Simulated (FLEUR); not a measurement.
# K₂NiF₄: which moments are parallel?

K₂NiF₄, tetragonal, space group I4/mmm (No. 139). Collinear spins, PBE+U in FLEUR. Arrows show the moments; their direction in space is only a way to draw them. Other atoms are drawn small. Thin lines mark a cell that repeats in the calculation.

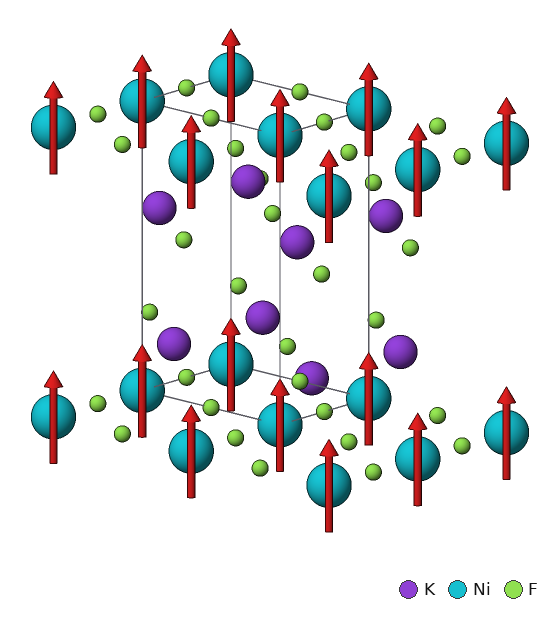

The Ni atoms carry 1.84 μB each, as FLEUR attributes them to the atoms. The cell that ran holds one such atom, so the moments of all Ni atoms are parallel by construction. One run doesn't tell whether another order has a lower energy.

Run time: 6 min on 4 MPI ranks of Intel Xeon 6975P-C (Granite Rapids), shared host (FLEUR, SCF, PBE+U, LAPW, spin-polarised, K2NiF4, 7 atoms, k-mesh 8×8×8).
